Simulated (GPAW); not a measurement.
Two runs on BiOBr (P4/nmm).

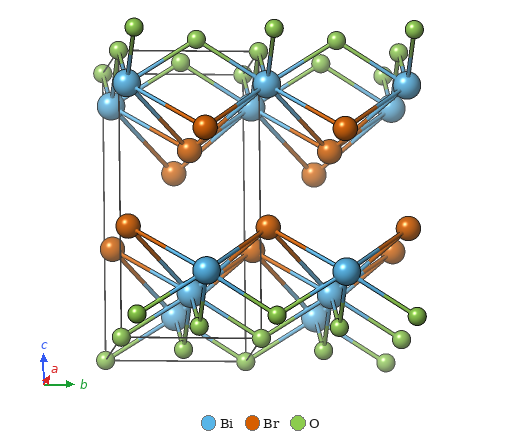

The structure (bismuth blue, bromine orange, oxygen green). 2×2×1 cells are drawn. Some periodic images of atoms are drawn too.

The database entry behind the starting cell differs from later determinations by our own check (0.1 to 0.3 % short, probably kX units), so it need not match the best structure at ambient conditions.

It takes space group P4/nmm (No. 129, tetragonal). The conventional cell has a = 3.916 Å, b = 3.916 Å, c = 8.077 Å, α = 90.00°, β = 90.00°, γ = 90.00°. Nearest to Bi lie 4 O at 2.32 Å and 4 Br at 3.18 Å. Nearest to Br lie 4 Bi at 3.18 Å. O has 4 Bi at 2.32 Å nearest. Farther neighbours and most contacts between anions are not listed.

```xyz
6
Lattice="3.9160 0.0000 0.0000 0.0000 3.9160 0.0000 0.0000 0.0000 8.0770" Properties=species:S:1:pos:R:3 pbc="T T T"
Bi    0.0000    1.9580    1.2439
Bi    1.9580    0.0000    6.8331
Br    0.0000    1.9580    5.2743
Br    1.9580    0.0000    2.8027
O     0.0000    0.0000    0.0000
O     1.9580    1.9580    0.0000
```

The cell and positions come from the Crystallography Open Database and are kept as given unless a step says otherwise. Spin-orbit coupling is left out unless a run names it.

The first (GPAW, G0W0 on LDA, PAW, 4×4×2 mesh, 281 bands, screening to 100 eV, Godby-Needs plasmon pole) moved the gap on the mesh from 2.14 eV to 3.02 eV.

**Question.** What gap does the second give (GPAW, G0W0 with rALDA vertex on LDA, PAW, 4×4×2 mesh, 130 bands, screening to 60 eV, Godby-Needs plasmon pole)?

3.09 eV, that is +0.07 eV from the first. 

These stock PAW sets were not made for GW; the filled d or f shell of Br lies in the frozen core, which bears on start and correction.

In the G0W0 with rALDA vertex run levels were corrected at 3 k points alone, so a gap called «on the mesh» is the least over those, and an edge elsewhere would be missed.

Measured cost of this study's runs, whether or not they are used above (GPAW, LDA, BiBrO, 6 atoms, k-mesh 4×4×2, cutoff 600 eV), all on 8 MPI ranks of Intel Xeon Platinum 8259CL at 2.50GHz (Skylake/Cascade Lake), shared host:

| run | bands | screening cutoff | frequencies | wall time |
| --- | --- | --- | --- | --- |
| states at fixed density | 291 | – | – | 91 s |
| GW | 281 | 100 eV | plasmon pole | 27 min |
| GW | 130 | 60 eV | plasmon pole | 5.5 min |

Each time is that of one step. Some steps read the files of earlier runs, which need not all be listed here.

[Paths, hosts, dates, memory and timing lines, banners, echoed tables and standing remarks are left out of the program output.]

[Logs are printed without paths, hosts, clocks, repeated set-up lines and the standing remarks that a program may print on its own settings, such as how far it seeks lower states.]

[Runs of the session that timed out or met a known fault of the program may be left out.]

[Hosts, paths, dates, database ids (printed as entryN), source tags and the programs' standing remarks are cut or masked in the printed files.]
